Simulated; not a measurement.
# Heat capacity of BeS from its phonons

BeS in the cubic space group F4̄3m, a = 4.876 Å. The phonons behind the curve were computed with PBE by density-functional perturbation theory on 4 × 4 × 4 wavevectors (a plane-wave cutoff of 420 eV and 8 × 8 × 8 k-points), at the computed lattice constants.

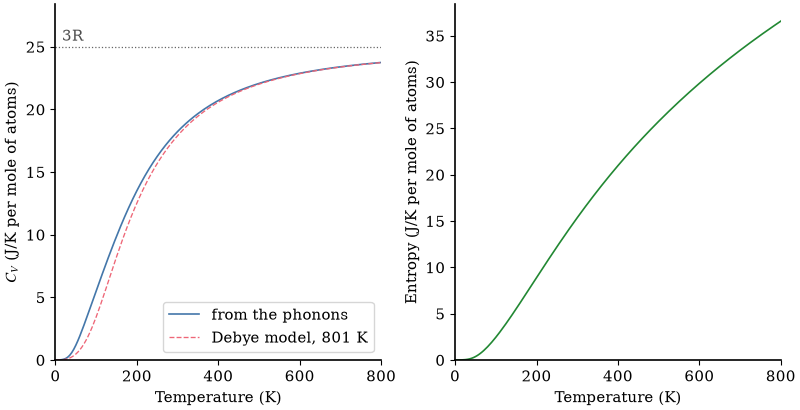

At 300 K the heat capacity is 18.2 J/K per mole of atoms, 73 % of the classical 3R = 24.9. Half of 3R is reached at 184 K and 90 % at 540 K. The highest phonon frequency is 657 cm⁻¹, which corresponds to 946 K: far below that temperature the stiffest modes are hardly excited. The dashed line is a Debye model with 801 K, taken from the second moment of the spectrum. It departs most near 105 K, where it is 2.1 J/K lower than the sum over the computed modes. The vibrational entropy at 300 K is 15.3 J/K per mole of atoms. The calculation is harmonic and at constant volume, so a measured heat capacity at constant pressure lies somewhat higher at high temperature.

Measured cost: 43 s on 2 threads of Arm Neoverse V2, shared host (DFPT phonons, PBE, BeS, 2 atoms, k-mesh 8×8×8, cutoff 420 eV, q-mesh 4×4×4).
